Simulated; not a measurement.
Hg: single-point calculation

Hg (1 atom in the cell), computed with DFT PBEsol, scalar-relativistic, plane waves, PAW, no spin polarisation.

The structure derives from a Materials Project entry. Figures and captions count atoms from 1; the log counts them from 0 in places.

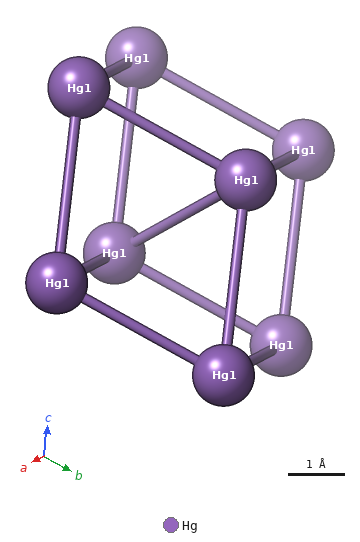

Figure 1. The input geometry (ball-and-stick view of the cell of the calculation, seen slightly off an axis; atoms are numbered from 1 in the order of the input). Near neighbours in the crystal (not all of them lie inside the picture): Hg has 8 Hg at 3.41 to 3.59 Å.

## Input
```yaml
crystal:
  lattice:
    - [2.1243184923, -2.6725824964, 0.0]
    - [2.1243184923, 2.6725824964, 0.0]
    - [-2.1151288124, 0.0, 2.8921990043]
  atoms:
    - { symbol: Hg, position: [0.0, 0.0, 0.0] }
basis:
  ecutwfc: 420
  fft_grid_basis: typed
kpoints:
  mp_grid: { grid: [12, 12, 12] }
hamiltonian:
  xc: pbesol
  pseudopotentials: { kind: paw }
scf:
  occupations: { method: gaussian, width: 0.05 }
output:
  forces: true
  stress: true
  eigenvalues: true
  bader: true
  write_density: true
  volumetric_format: npy
```

Command:
```bash
dft run input.yaml --threads 1 --pin off --max-ram 2560MiB --backend cpu --events-out ev --progress --plain --runs-dir out
```

## The program's output
```
Engine: dft, aarch64-unknown-linux-gnu
Pseudopotentials: kind: paw
Pseudopotential: Hg, paw, valence charge 20, recommended cutoff 420 eV (normal), Hg.paw
Functional definition: PBEsol
  exchange = pbesol_x
  correlation = pbesol_c
Crystal: 1 atoms, lattice volume = 32.840 Å³
Basis set: ecut = 420 eV, 641 PW (Γ), exchange–correlation on 48×48×48 points (8 copies of the dense FFT grid, shifted against one another)
Bands: 14, of which v1, the nominal top of the filled ones, is band 10 counted from 1 (9 counted from 0)
Symmetry: 4 space group operations
Space group: C2/m (ITA 12), of the structure as read, at distance tolerance 3.2e-5 Å
k-points: 476 of 1728
Non-local potential: Hg, projectors of the file, l = 0: 3, l = 1: 2, l = 2: 2, l = 3: 1
PAW form: soft (Blöchl's): semilocal exchange-correlation on the pseudo side does not see the compensation charge
PAW frozen core: Hg, regenerated for the run's functional, and the local potential with it (the file was generated under x = pbe(κ = 0.804, μ = 0.2195149727645171), c = pbe(β = 0.06672455060314922))
PAW one-centre angular grid: Hg, 590 points (default); XC on 64 Gauss nodes
Initial density: superposition of atomic densities (neutral atoms: chi_scale 0, normalization atom), corrected by the library's trained network
Initial wavefunctions: pseudopotential atomic-orbital guess
Functional: x = pbesol(κ = 0.804, μ = 0.12345679012345678), c = pbesol(β = 0.046)
SCF iter   1: F=—  HF=-13667.855442 eV  |F-HF|=—  |Δ(HF+E_count)|=         —  Δρ=1.88e-3  dr2=9.63e-4  ethr=1.77e-3  ⟨swp⟩=5.7  Hψ=35473  notcnv=0
preconditioner: auto → Kerker (q_TF=auto, 2.512 Å⁻¹)  [metal: Δε(μ)=0.044 eV  Ē_g=12.915 eV  σ=0.050 eV  W_gap=0.43  n_scr=12 (ndim 8)  ℏωp=22.4 eV  f_vac=0.001  D(μ)=0.19/eV (n_scr^D=0)]
SCF iter   2: F=—  HF=-13667.855543 eV  |F-HF|=—  |Δ(HF+E_count)|=   1.01e-4  Δρ=8.36e-4  dr2=1.39e-4  ethr=4.81e-6  ⟨swp⟩=2.2  Hψ=13328  notcnv=0
SCF iter   3: F=—  HF=-13667.855510 eV  |F-HF|=—  |Δ(HF+E_count)|=   3.27e-5  Δρ=2.37e-4  dr2=7.11e-6  ethr=6.95e-7  ⟨swp⟩=2.0  Hψ=9368  notcnv=0
SCF iter   4: F=—  HF=-13667.855509 eV  |F-HF|=—  |Δ(HF+E_count)|=   1.46e-6  Δρ=3.06e-5  dr2=2.69e-7  ethr=3.55e-8  ⟨swp⟩=2.7  Hψ=10438  notcnv=0
iter 5 did not close the SCF: its close was put off for the readings that it lacked (scf_convergence_deferred on its scf_iter line)
SCF iter   5: F=-13667.855509 eV  HF=-13667.855509 eV  |F-HF|=1.12e-8  |Δ(HF+E_count)|=   1.07e-7  Δρ=1.16e-5  dr2=5.86e-8  ethr=1.34e-9  ⟨swp⟩=2.0  Hψ=9566  notcnv=0
SCF iter   6: F=-13667.855509 eV  HF=-13667.855509 eV  |F-HF|=3.27e-11  |Δ(HF+E_count)|=   4.64e-9  Δρ=2.34e-6  dr2=2.52e-9  ethr=2.93e-10  ⟨swp⟩=2.1  Hψ=22841  notcnv=0
SCF 1 converged in 6 iterations: F = -13667.855509 eV  dr2 = 2.52e-9
  greatest PAW one-centre occupation: 1.000 electrons in one spin orbital (limit 2), on the Hg atom at site 0 (counted from 0), in its partial waves of l = 0
SCF converged after 6 iterations
Free energy (F): -13667.855509 eV
Harris-Foulkes:  -13667.855509 eV  (|F-HF|=3.27e-11)
Internal energy: -13667.855294 eV  (E = F + TS)
E sigma→0 (E₀):  -13667.855402 eV
Entropy (-TS):   -0.000214 eV (-0.214 meV/atom)
Fermi energy:    9.179198 eV
--- Per-component energies (eV) ---
  E_band       = -487.616855
  E_kinetic    = 604.253491
  E_local      = -3004.833736  (includes V_loc(G=0)·N_el)
  E_nonlocal   = 76.919703
  E_hartree    = 1271.795822
  E_xc         = -217.974103
  E_vxc        = -260.291414  (∫ρ·V_xc dr)
  E_paw        = -9802.183987  (= ΣΔE_a)
  E_vpaw       = -447.256463  (= ΣTr[D̂ρ^β])
  E_aug_tail   = 0.000888  (compensation charges beyond the density's cutoff)
  E_ewald      = -2596.162023
  E_core_change = 0.328651  (= ΣΔE_core)
  E_smearing   = -0.000214  (= −TS)
  E_closure    = 0.000000  (closes the sum)
  Σ components = -13667.855509   (vs F -13667.855509, Δ=0.00e0)
--- Forces (eV/Å), atoms counted from 1 ---
  atom   1  Hg     0.00000000     0.00000000     0.00000000
  max |Σ_I F_I| component: 0.00e0 eV/Å
--- Stress (GPa, compression-positive) ---
       -3.074996       0.000000       0.001807
        0.000000      -2.855119       0.000000
        0.001807       0.000000      -3.092415
  P = ⅓ Tr σ = -3.0075 GPa (-30.075 kbar)
--- Band table (eV; the first three rows and the last of 476) ---
  k-point 0: bands = ["-105.0675", "-53.4550", "-53.4549", "-53.4538", "2.3029", "2.7194", "2.9374", "2.9641", "3.2775", "3.3978", "20.9013", "21.0676", "21.3775", "22.1799"]
  k-point 1: bands = ["-105.0675", "-53.4554", "-53.4551", "-53.4538", "2.4219", "2.7045", "2.9526", "3.0034", "3.2877", "3.3940", "19.4217", "20.5732", "20.8575", "22.0403"]
  k-point 2: bands = ["-105.0674", "-53.4564", "-53.4555", "-53.4539", "2.6313", "2.6641", "3.1141", "3.1426", "3.3162", "3.3896", "16.8922", "19.5327", "19.8525", "21.4198"]
  k-point 475: bands = ["-105.0671", "-53.4627", "-53.4627", "-53.4586", "2.5508", "2.5559", "3.4984", "3.5550", "3.7077", "10.1238", "11.8609", "12.9943", "13.4611", "17.3050"]
--- Bader charges: 1 site ---
  site symbol  charge [e]  shift [e]
     0     Hg      0.0000     0.0000
  estimated error of the sums over rays = 5.9e-7 e
```

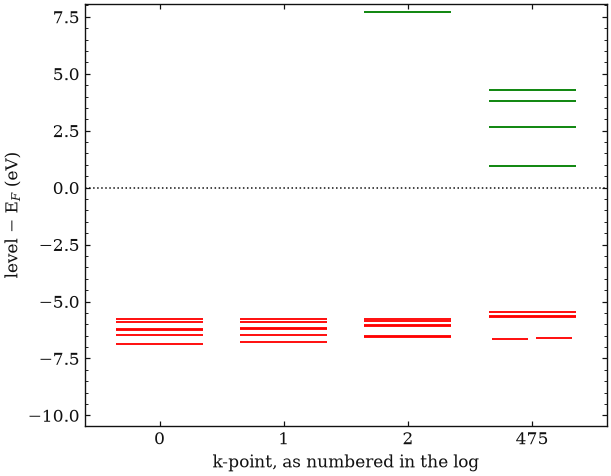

Figure 2. Kohn–Sham levels near the Fermi level (dotted) at the few k-points that the log prints; levels within 0.02 eV of each other stand side by side. The system is metallic on the full mesh.

## Results in brief

```json
{"quantity": "outcome", "value": "converged"}
{"quantity": "space group (tolerance 0.01 Å)", "value": "C2/m (12)"}
{"quantity": "electrons treated", "value": "20"}
{"quantity": "free energy", "value": "−13667.8555 eV"}
{"quantity": "Fermi energy", "value": "9.179 eV"}
{"quantity": "gap on the k-point mesh", "value": "none (metallic)"}
{"quantity": "pressure", "value": "−3.01 GPa"}
{"quantity": "largest force (length of the vector)", "value": "under 0.001 eV/Å"}
{"quantity": "hardware", "value": "1 thread of Arm Neoverse N1, 98 GiB of memory available, shared host"}
{"quantity": "wall time", "value": "20 s"}
{"quantity": "peak memory", "value": "0.43 GiB"}
```

## Remarks

Spin–orbit coupling is left out, which matters for Hg.
